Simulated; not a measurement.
## The false plateau in GW convergence: SrHfO3 (Pm-3m)

Aim: vary empty bands and screening cutoff apart and together in G0W0 on SrHfO3 (Pm-3m).

Program: an electronic-structure code. Level of theory: G0W0 on LDA, plane waves, PAW; PAW set soft_1. Results are calculated unless marked as measured.

### 1. Starting point

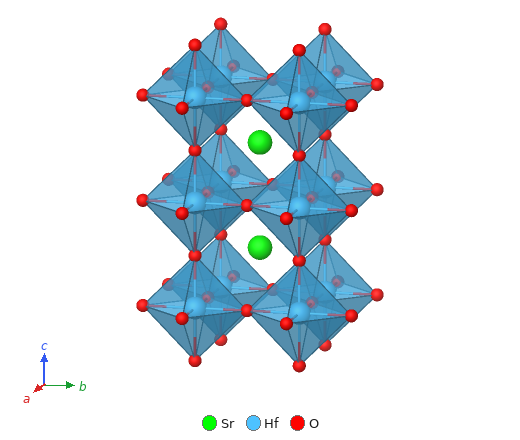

Start, viewed slightly off an axis; strontium green, hafnium blue, oxygen red. 1×1×2 cells are drawn. Some periodic images of atoms are drawn too.

Structure file:

```cif
data_structure
_symmetry_space_group_name_H-M 'Pm-3m'
_symmetry_Int_Tables_number 221
_cell_length_a 4.1138
_cell_length_b 4.1138
_cell_length_c 4.1138
_cell_angle_alpha 90.000
_cell_angle_beta 90.000
_cell_angle_gamma 90.000
_cell_volume 69.62
loop_
_atom_site_label
_atom_site_type_symbol
_atom_site_symmetry_multiplicity
_atom_site_Wyckoff_symbol
_atom_site_fract_x
_atom_site_fract_y
_atom_site_fract_z
_atom_site_occupancy
Sr1 Sr 1 b 0.50000 0.50000 0.50000 1
Hf1 Hf 1 a 0.00000 0.00000 0.00000 1
O1 O 3 d 0.50000 0.00000 0.00000 1
```

The cell and positions come from the Crystallography Open Database and are kept as given unless a step says otherwise. Spin-orbit coupling is left out unless a step names it.

### 2. 55 empty bands, screening to 50 eV

Now the one-shot GW correction: screening in the RPA, then the self-energy of the levels asked for. This step takes PAW set soft_1 files.

Input file input.yaml:

```yaml
crystal:
  lattice:
    - [4.1138, 0.0, 0.0]
    - [0.0, 4.1138, 0.0]
    - [0.0, 0.0, 4.1138]
  atoms:
    - { symbol: Sr, position: [0.5, 0.5, 0.5] }
    - { symbol: Hf, position: [0.0, 0.0, 0.0] }
    - { symbol: O, position: [0.5, 0.0, 0.0] }
    - { symbol: O, position: [0.0, 0.5, 0.0] }
    - { symbol: O, position: [0.0, 0.0, 0.5] }
kpoints:
  mp_grid: { grid: [4, 4, 4] }
hamiltonian:
  xc: lda
  pseudopotentials: { kind: paw, paw: { folder: soft_1 }, xc_functional: pbe }
scf:
  occupations: { method: fixed }
gw:
  n_empty_bands: 55
  ecut_chi: 50
  qp_bands: [v2, c2]
  qp_kpoints: band_edges
  screening: { model: contour_deformation }
```

Command:

```bash
$ dft run input.yaml --threads 4 --pin off --max-ram 138240MiB --backend cuda --events-out ev --progress --plain --runs-dir out --devices 1 --max-vram 26GiB
```

Numbers of over 12 decimals in the logs are rounded to 6 here.

Output:

```text
GPUs: using 1 of 1 available (devices: 1).
Engine: dft, x86_64-unknown-linux-gnu
Pseudopotentials: kind: paw
Pseudopotential: Sr, paw, valence charge 10, recommended cutoff 420 eV (normal), soft_1/Sr.paw
Pseudopotential: Hf, paw, valence charge 26, recommended cutoff 420 eV (normal), soft_1/Hf.paw
Pseudopotential: O, paw, valence charge 6, recommended cutoff 420 eV (normal), soft_1/O.paw
Functional definition: SPW92
  exchange = slater_x
  correlation = pw_c
device memory: the entry about to start is reckoned to put 1.4 GiB on a device that reports 69.2 GiB free (of which the cap on the GPU budget leaves the run 26.0 GiB)
GPU FFT provider: cuFFT
GPU libraries: cuBLAS 13.8.2, cuFFT 12.4.0, cuSOLVER 12.3.4
Crystal: 5 atoms, lattice volume = 69.619 Å³
Basis set: ecut = 420 eV, 1357 PW (Γ)
Bands: 33, of which v1, the nominal top of the filled ones, is band 27 counted from 1 (26 counted from 0)
Symmetry: 48 space group operations
Space group: Pm-3m (ITA 221), of the structure as read, at distance tolerance 4.1e-5 Å
k-points: 10 of 64
Non-local potential: Sr, projectors of the file, l = 0: 3, l = 1: 2, l = 2: 2
Non-local potential: Hf, projectors of the file, l = 0: 3, l = 1: 2, l = 2: 2, l = 3: 3
Non-local potential: O, projectors of the file, l = 0: 2, l = 1: 2, l = 2: 1
PAW form: soft (Blöchl's): semilocal exchange-correlation on the pseudo side does not see the compensation charge
PAW frozen core: Sr, regenerated for the run's functional, and the local potential with it (the file was generated under x = pbe(κ = 0.804, μ = 0.219515), c = pbe(β = 0.066725))
PAW frozen core: Hf, regenerated for the run's functional, and the local potential with it (the file was generated under x = pbe(κ = 0.804, μ = 0.219515), c = pbe(β = 0.066725))
PAW frozen core: O, regenerated for the run's functional, and the local potential with it (the file was generated under x = pbe(κ = 0.804, μ = 0.219515), c = pbe(β = 0.066725))
PAW one-centre angular grid: Sr, 110 points (default); XC on 64 Gauss nodes
PAW one-centre angular grid: Hf, 590 points (default); XC on 64 Gauss nodes
PAW one-centre angular grid: O, 110 points (default); XC on 64 Gauss nodes
Initial density: superposition of atomic densities (chi_scale 0.1, normalization cell, long waves kept (reshape's long-wave potential 0.00 eV rms))
Initial wavefunctions: pseudopotential atomic-orbital guess
GPU buffer pool allocated for 27000 grid points (all kernels)
GPU transforms: local potential and band sums: pruned to the plane-wave sphere, on 27×27×27
Functional: x = slater, c = lda
SCF iter   1: F=—  HF=-20598.510228 eV  |F-HF|=—  |Δ(HF+E_count)|=         —  Δρ=9.21e-2  dr2=4.90e0  ethr=3.10e-3  ⟨swp⟩=5.1  Hψ=1218  notcnv=0  defer=30
preconditioner: auto → Resta (q_TF=auto, 2.615 Å⁻¹)  ε∞=4.7  [insulator: Δε(μ)=2.129 eV  Ē_g=15.412 eV  n_scr=18 (ndim 8)  ℏωp=29.5 eV  f_vac=0.000  ε∞_Penn≈4.7]
SCF iter   2: F=—  HF=-20597.357231 eV  |F-HF|=—  |Δ(HF+E_count)|=    1.15e0  Δρ=3.39e-2  dr2=7.02e-1  ethr=3.10e-3  ⟨swp⟩=2.9  Hψ=739  notcnv=0  defer=31
SCF iter   3: F=—  HF=-20597.165274 eV  |F-HF|=—  |Δ(HF+E_count)|=   1.92e-1  Δρ=1.84e-2  dr2=2.08e-1  ethr=1.30e-3  ⟨swp⟩=2.0  Hψ=508  notcnv=0  defer=33
SCF iter   4: F=—  HF=-20597.118260 eV  |F-HF|=—  |Δ(HF+E_count)|=   4.70e-2  Δρ=5.76e-3  dr2=1.22e-2  ethr=3.85e-4  ⟨swp⟩=3.1  Hψ=633  notcnv=0  defer=36
SCF iter   5: F=—  HF=-20597.122392 eV  |F-HF|=—  |Δ(HF+E_count)|=   4.13e-3  Δρ=2.17e-3  dr2=2.86e-3  ethr=2.26e-5  ⟨swp⟩=2.1  Hψ=565  notcnv=0  defer=37
SCF iter   6: F=—  HF=-20597.121548 eV  |F-HF|=—  |Δ(HF+E_count)|=   8.44e-4  Δρ=3.79e-4  dr2=1.03e-4  ethr=5.29e-6  ⟨swp⟩=2.1  Hψ=607  notcnv=0  defer=37
SCF iter   7: F=—  HF=-20597.121632 eV  |F-HF|=—  |Δ(HF+E_count)|=   8.38e-5  Δρ=1.38e-4  dr2=1.28e-5  ethr=1.92e-7  ⟨swp⟩=2.2  Hψ=598  notcnv=0  defer=33
[...]
NSCF: frozen V_eff on 10 k-points
G₀W₀ screening: q 1/10
[... further progress lines ...]
SCF converged after 9 iterations
Free energy (F): -20597.121635 eV
Harris-Foulkes:  -20597.121635 eV  (|F-HF|=4.68e-8)
Internal energy: -20597.121635 eV  (E = F + TS)
E sigma→0 (E₀):  -20597.121635 eV
Fermi energy:    10.024861 eV
--- Per-component energies (eV) ---
  E_band       = -169.301173
  E_kinetic    = 1142.345066
  E_local      = -9547.436490  (includes V_loc(G=0)·N_el)
  E_nonlocal   = 479.118148
  E_hartree    = 4346.843418
  E_xc         = -650.121963
  E_vxc        = -683.369512  (∫ρ·V_xc dr)
  E_paw        = -10506.986606  (= ΣΔE_a)
  E_vpaw       = -253.640357  (= ΣTr[D̂ρ^β])
  E_aug_tail   = 0.002473  (compensation charges beyond the density's cutoff)
  E_ewald      = -5863.927668
  E_core_change = 3.041987  (= ΣΔE_core)
  E_smearing   = -0.000000  (= −TS)
  E_closure    = -0.000000  (closes the sum)
  Σ components = -20597.121635   (vs F -20597.121635, Δ=0.00e0)
--- Band table (eV; the first three rows and the last of 10) ---
  k-point 0: bands = [... 23 lower, 9.0500, 9.8362, 9.8362, 9.8362, 13.6639, 13.6639, 13.6639, 14.5000, ... 2 higher]
  k-point 1: bands = [... 23 lower, 8.5163, 8.6845, 9.6996, 9.6996, 13.9101, 14.9759, 14.9759, 15.5409, ... 2 higher]
  k-point 2: bands = [... 23 lower, 7.9931, 8.3731, 9.6301, 9.6301, 14.2264, 16.4163, 16.5255, 16.5255, ... 2 higher]
  k-point 9: bands = [... 23 lower, 6.5012, 10.0249, 10.0249, 10.0249, 16.1883, 16.1883, 16.1883, 18.1515, ... 2 higher]
--- G₀W₀: contour deformation, 6 samples at zero and on the imaginary axis and 1 off it, 64 q-points, 55 empty bands' worth ---
  eigenvalues of the whole cell's RPA ε∞ on this k-mesh (on a slab, of 1 + 4πα/V) = 4.5343, 4.5343, 4.5343; static W/v taken at q = 0 is 0.220543
  bands read: the sum over 82 bands ends inside a degenerate multiplet in 3 slots, whose members it reads at an even weight; the widest, k=0: bands 81 to 83 (counted from 1) at 2/3 each
  gw.qp_kpoints: band_edges: 7 of 10 stored k-points solved, in 1 pass; an edge of the gap read off the rows below is read off those points alone
    valence top: of the k-points left out ik 6 came nearest to being solved in a further pass, in band 27 (counted from 1, as in the quasiparticle table): it holds the edge there only if its correction is more favourable than any solved in that band by at least 0.515 eV; those differ by 0.104 eV
    conduction bottom: of the k-points left out ik 3 came nearest to being solved in a further pass, in band 29 (counted from 1, as in the quasiparticle table): it holds the edge there only if its correction is more favourable than any solved in that band by at least 1.449 eV; those differ by 0.365 eV
    ik  band        ε_KS         Σx   Σc(E_QP)       V_xc       Z   E_QP_lin       E_QP  E_QP is
     0    26      9.8362   -27.9716     4.9774   -22.7656  0.7717     9.6071     9.6077  root
     0    27      9.8362   -27.9716     4.9774   -22.7656  0.7717     9.6071     9.6077  root
     0    28     13.6639    -9.7614    -4.0496   -15.5334  0.8308    15.4149    15.3863  root
     0    29     13.6639    -9.7614    -4.0496   -15.5334  0.8308    15.4149    15.3863  root
     1    26      9.6996   -27.8594     4.9869   -22.6297  0.7714     9.4561     9.4568  root
     1    27      9.6996   -27.8594     4.9869   -22.6297  0.7714     9.4561     9.4568  root
     1    28     13.9101   -10.0615    -4.1153   -15.9351  0.8287    15.6993    15.6683  root
     1    29     14.9759   -11.3810    -4.0361   -17.2559  0.8164    16.8531    16.8147  root
     2    26      9.6301   -27.8796     5.0188   -22.6055  0.7710     9.3739     9.3747  root
     2    27      9.6301   -27.8796     5.0188   -22.6055  0.7710     9.3739     9.3747  root
     2    28     14.2264   -10.6017    -4.2101   -16.6234  0.8252    16.0728    16.0380  root
     2    29     16.4163    -8.4178    -4.1375   -14.2316  0.8219    18.1252    18.0925  root
     5    26      9.1597   -28.1126     5.1640   -22.6453  0.7712     8.8553     8.8565  root
     5    27      9.9527   -25.4512     4.7266   -20.5605  0.7656     9.7883     9.7886  root
[...]
8    29     16.5236   -10.6249    -4.2363   -16.7479  0.8112    18.4574    18.4103  root
     9    26     10.0249   -25.6385     4.7470   -20.7402  0.7657     9.8732     9.8734  root
     9    27     10.0249   -25.6385     4.7470   -20.7402  0.7657     9.8732     9.8734  root
     9    28     16.1883    -7.6165    -4.2092   -13.5270  0.8337    17.9211    17.8895  root
     9    29     16.1883    -7.6165    -4.2092   -13.5270  0.8337    17.9211    17.8895  root
```

It took 5.6 s on 1 × NVIDIA H100 80GB HBM3 (shared by 3 runs) with 4 threads of AMD EPYC 7R13 (Zen 3), shared host; peak memory 1 GiB.

Numbers from this step:

```
bands summed                                 : 82
RPA ε∞ on this mesh (eigenvalues)            : 4.534, 4.534, 4.534
plane waves in the screening matrix          : 57
q-points in the mesh                         : 64
G0W0 gap on the mesh                         : 5.513 eV
k of the valence top                         : -0.5, -0.5, -0.5
k of the conduction bottom                   : 0, 0, 0
starting gap on the mesh                     : 3.639 eV
Z at the valence top                         : 0.7657
Z at the conduction bottom                   : 0.8308
least direct G0W0 gap on the computed points : 5.779 eV
```

The gap on the mesh goes from 3.64 eV to 5.51 eV, a correction of +1.87 eV. Between the two edge states, bare exchange in place of the xc potential would open the gap by 10.67 eV, and correlation takes back 8.80 eV.

### 3. 290 empty bands, screening to 50 eV

Changes to input.yaml since step 2:

```diff
@@ -19,3 +19,3 @@
 gw:
-  n_empty_bands: 55
+  n_empty_bands: 290
   ecut_chi: 50
```

Output:

```text
GPUs: using 1 of 1 available (devices: 1).
[...]
GPU FFT provider: cuFFT
GPU libraries: cuBLAS 13.8.2, cuFFT 12.4.0, cuSOLVER 12.3.4
Crystal: 5 atoms, lattice volume = 69.619 Å³
Basis set: ecut = 420 eV, 1357 PW (Γ)
Bands: 33, of which v1, the nominal top of the filled ones, is band 27 counted from 1 (26 counted from 0)
Symmetry: 48 space group operations
[...]
k-points: 10 of 64
[...]
1    29     14.9759   -11.3810    -4.5069   -17.2559  0.8148    16.3636    16.3439  root
[...]
9    26     10.0249   -25.6385     4.5065   -20.7402  0.7656     9.6311     9.6330  root
     9    27     10.0249   -25.6385     4.5065   -20.7402  0.7656     9.6311     9.6330  root
     9    28     16.1883    -7.6165    -4.6165   -13.5270  0.8316    17.4996    17.4823  root
     9    29     16.1883    -7.6165    -4.6165   -13.5270  0.8316    17.4996    17.4823  root
[key lines of the parts left out:]
SCF converged after 9 iterations
Free energy (F): -20597.121635 eV
Fermi energy:    10.024861 eV
```

Elapsed: 8.9 s, on 1 × NVIDIA H100 80GB HBM3 (shared by 3 runs) with 4 threads; peak memory 1.2 GiB; 10 s of CPU time.

This step gave:

```yaml
bands_summed: 317
rpa_eps_infinity_on_this_mesh_eigenvalues: 4.543, 4.543, 4.543
plane_waves_in_the_screening_matrix: 57
g0w0_gap_on_the_mesh: 5.281 eV
k_of_the_valence_top: -0.5, -0.5, -0.5
k_of_the_conduction_bottom: 0, 0, 0
starting_gap_on_the_mesh: 3.639 eV
least_direct_g0w0_gap_on_the_computed_points: 5.553 eV
```

Against the run with 4×4×4 mesh, 55 empty bands, screening to 50 eV, PAW set soft_1 files, the gap moves by −0.23 eV.

### 4. 158 empty bands, screening to 100 eV

Bands and screening cutoff are moved together, since each hides the error of the other.

Changes to input.yaml since step 3:

```diff
@@ -19,4 +19,4 @@
 gw:
-  n_empty_bands: 290
-  ecut_chi: 50
+  n_empty_bands: 158
+  ecut_chi: 100
   qp_bands: [v2, c2]
```

Output:

```text
GPUs: using 1 of 1 available (devices: 1).
[...]
GPU FFT provider: cuFFT
GPU libraries: cuBLAS 13.8.2, cuFFT 12.4.0, cuSOLVER 12.3.4
Crystal: 5 atoms, lattice volume = 69.619 Å³
Basis set: ecut = 420 eV, 1357 PW (Γ)
Bands: 33, of which v1, the nominal top of the filled ones, is band 27 counted from 1 (26 counted from 0)
Symmetry: 48 space group operations
[...]
k-points: 10 of 64
[...]
1    29     14.9759   -11.3810    -4.4378   -17.2559  0.8103    16.4353    16.4130  root
[...]
9    26     10.0249   -25.6385     4.4934   -20.7402  0.7570     9.6179     9.6199  root
     9    27     10.0249   -25.6385     4.4934   -20.7402  0.7570     9.6179     9.6199  root
     9    28     16.1883    -7.6165    -4.5429   -13.5270  0.8300    17.5752    17.5558  root
     9    29     16.1883    -7.6165    -4.5429   -13.5270  0.8300    17.5752    17.5558  root
[key lines of the parts left out:]
SCF converged after 9 iterations
Free energy (F): -20597.121635 eV
Fermi energy:    10.024861 eV
```

Elapsed: 6.7 s, on 1 × NVIDIA H100 80GB HBM3 (shared by 3 runs) with 4 threads; peak memory 1.1 GiB.

The G0W0 gap on the mesh is 5.377 eV.

### 5. 821 empty bands, screening to 100 eV

Changes to input.yaml since step 4:

```diff
@@ -19,3 +19,3 @@
 gw:
-  n_empty_bands: 158
+  n_empty_bands: 821
   ecut_chi: 100
```

Output:

```text
GPUs: using 1 of 1 available (devices: 1).
[...]
GPU FFT provider: cuFFT
GPU libraries: cuBLAS 13.8.2, cuFFT 12.4.0, cuSOLVER 12.3.4
Crystal: 5 atoms, lattice volume = 69.619 Å³
Basis set: ecut = 420 eV, 1357 PW (Γ)
Bands: 33, of which v1, the nominal top of the filled ones, is band 27 counted from 1 (26 counted from 0)
Symmetry: 48 space group operations
[...]
k-points: 10 of 64
[...]
1    29     14.9759   -11.3810    -4.6582   -17.2559  0.8096    16.2081    16.1927  root
[...]
9    26     10.0249   -25.6385     4.3269   -20.7402  0.7567     9.4493     9.4533  root
     9    27     10.0249   -25.6385     4.3269   -20.7402  0.7567     9.4493     9.4533  root
     9    28     16.1883    -7.6165    -4.7020   -13.5270  0.8294    17.4115    17.3967  root
     9    29     16.1883    -7.6165    -4.7020   -13.5270  0.8294    17.4115    17.3967  root
[key lines of the parts left out:]
SCF converged after 9 iterations
Free energy (F): -20597.121635 eV
Fermi energy:    10.024861 eV
```

Run time: 19 s. Hardware: 1 × NVIDIA H100 80GB HBM3 (shared by 3 runs) with 4 threads; peak memory 1.6 GiB; 26 s of CPU time.

The G0W0 gap on the mesh is 5.334 eV.

### 6. 55 empty bands, screening to 150 eV

Changes to input.yaml since step 5:

```diff
@@ -19,4 +19,4 @@
 gw:
-  n_empty_bands: 821
-  ecut_chi: 100
+  n_empty_bands: 55
+  ecut_chi: 150
   qp_bands: [v2, c2]
```

Output:

```text
GPUs: using 1 of 1 available (devices: 1).
[...]
GPU FFT provider: cuFFT
GPU libraries: cuBLAS 13.8.2, cuFFT 12.4.0, cuSOLVER 12.3.4
Crystal: 5 atoms, lattice volume = 69.619 Å³
Basis set: ecut = 420 eV, 1357 PW (Γ)
Bands: 33, of which v1, the nominal top of the filled ones, is band 27 counted from 1 (26 counted from 0)
Symmetry: 48 space group operations
[...]
k-points: 10 of 64
[...]
1    29     14.9759   -11.3810    -3.9124   -17.2559  0.8118    16.9839    16.9385  root
[...]
9    26     10.0249   -25.6385     4.8589   -20.7402  0.7538     9.9854     9.9854  root
     9    27     10.0249   -25.6385     4.8589   -20.7402  0.7538     9.9854     9.9854  root
     9    28     16.1883    -7.6165    -4.0957   -13.5270  0.8320    18.0393    18.0030  root
     9    29     16.1883    -7.6165    -4.0957   -13.5270  0.8320    18.0393    18.0030  root
[key lines of the parts left out:]
SCF converged after 9 iterations
Free energy (F): -20597.121635 eV
Fermi energy:    10.024861 eV
```

It took 12 s on 1 × NVIDIA H100 80GB HBM3 (shared by 3 runs) with 4 threads; peak memory 1.1 GiB; 8.3 s of CPU time.

The G0W0 gap on the mesh is 5.539 eV.

### 7. 290 empty bands, screening to 150 eV

Changes to input.yaml since step 6:

```diff
@@ -19,3 +19,3 @@
 gw:
-  n_empty_bands: 55
+  n_empty_bands: 290
   ecut_chi: 150
```

Output:

```text
GPUs: using 1 of 1 available (devices: 1).
[...]
GPU FFT provider: cuFFT
GPU libraries: cuBLAS 13.8.2, cuFFT 12.4.0, cuSOLVER 12.3.4
Crystal: 5 atoms, lattice volume = 69.619 Å³
Basis set: ecut = 420 eV, 1357 PW (Γ)
Bands: 33, of which v1, the nominal top of the filled ones, is band 27 counted from 1 (26 counted from 0)
Symmetry: 48 space group operations
[...]
k-points: 10 of 64
[...]
1    29     14.9759   -11.3810    -4.5962   -17.2559  0.8086    16.2720    16.2547  root
[...]
9    26     10.0249   -25.6385     4.3014   -20.7402  0.7527     9.4234     9.4278  root
     9    27     10.0249   -25.6385     4.3014   -20.7402  0.7527     9.4234     9.4278  root
     9    28     16.1883    -7.6165    -4.6581   -13.5270  0.8288    17.4566    17.4407  root
     9    29     16.1883    -7.6165    -4.6581   -13.5270  0.8288    17.4566    17.4407  root
[key lines of the parts left out:]
SCF converged after 9 iterations
Free energy (F): -20597.121635 eV
Fermi energy:    10.024861 eV
```

Elapsed: 7.8 s, on 1 × NVIDIA H100 80GB HBM3 (shared by 3 runs) with 4 threads; peak memory 1.3 GiB; 12 s of CPU time.

The G0W0 gap on the mesh is 5.436 eV.

### 8. 515 empty bands, screening to 220 eV

Changes to input.yaml since step 7:

```diff
@@ -19,4 +19,4 @@
 gw:
-  n_empty_bands: 290
-  ecut_chi: 150
+  n_empty_bands: 515
+  ecut_chi: 220
   qp_bands: [v2, c2]
```

Output:

```text
GPUs: using 1 of 1 available (devices: 1).
[...]
GPU FFT provider: cuFFT
GPU libraries: cuBLAS 13.8.2, cuFFT 12.4.0, cuSOLVER 12.3.4
Crystal: 5 atoms, lattice volume = 69.619 Å³
Basis set: ecut = 420 eV, 1357 PW (Γ)
Bands: 33, of which v1, the nominal top of the filled ones, is band 27 counted from 1 (26 counted from 0)
Symmetry: 48 space group operations
[...]
k-points: 10 of 64
[...]
1    29     14.9759   -11.3810    -4.7040   -17.2559  0.8077    16.1612    16.1468  root
[...]
9    26     10.0249   -25.6385     4.1409   -20.7402  0.7499     9.2600     9.2674  root
     9    27     10.0249   -25.6385     4.1409   -20.7402  0.7499     9.2600     9.2674  root
     9    28     16.1883    -7.6165    -4.7454   -13.5270  0.8282    17.3671    17.3534  root
     9    29     16.1883    -7.6165    -4.7454   -13.5270  0.8282    17.3671    17.3534  root
[key lines of the parts left out:]
SCF converged after 9 iterations
Free energy (F): -20597.121635 eV
Fermi energy:    10.024861 eV
```

Elapsed: 13 s, on 1 × NVIDIA H100 80GB HBM3 (shared by 3 runs) with 4 threads; peak memory 1.6 GiB.

The G0W0 gap on the mesh is 5.510 eV.

[end of part 1 of 2]

[Paths, hosts, dates, memory and timing lines, banners, echoed tables and standing remarks are left out of the program output.]

[Logs are printed without paths, hosts, clocks, repeated set-up lines and the standing remarks that a program may print on its own settings, such as how far it seeks lower states.]

[Runs of the session that timed out or met a known fault of the program may be left out.]

[Cells called generated may have been cut or substituted from an entry of the Crystallography Open Database or the Materials Project.]

[Hosts, paths, dates, database ids (printed as entryN), source tags and the programs' standing remarks are cut or masked in the printed files.]
